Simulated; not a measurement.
# Electronic density of states of Hf₃N₄

Hf₃N₄ (space group I4̄3d, No. 220); a = 6.701 Å. Calculated with the PBE functional (a plane-wave cutoff of 420 eV and 6 × 6 × 6 k-points); the density of states was taken on 8 × 8 × 8 k-points. Zero is the top of the valence band.

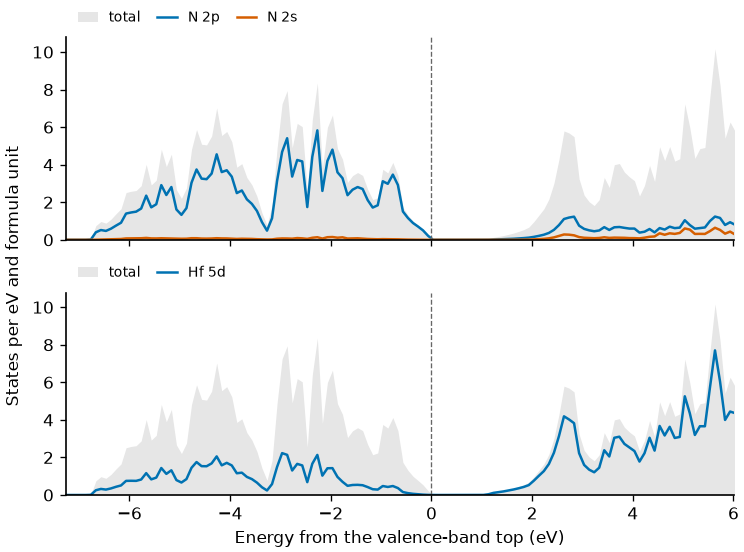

The uppermost 1 eV of the filled states is mostly N 2p (85 %) with Hf 5d (10 %). A gap of 1.0 eV follows; the lowest empty states (up to 1.5 eV above the edge) are mostly Hf 5d (78 %) with N 2p (17 %). The highest peak of filled states in the plot, at about −2.3 eV, is mainly N 2p (70 %) with Hf 5d (25 %).

PBE as a rule gives too small a gap. Spin–orbit coupling is left out; with Hf it would split and shift some states.

The run (SCF, bands and DOS, PBE, Hf3N4, 14 atoms, k-mesh 6×6×6, cutoff 420 eV, dense mesh 8×8×8) took 56 s on 4 threads of AMD EPYC 7B13 (Zen 3), shared host.
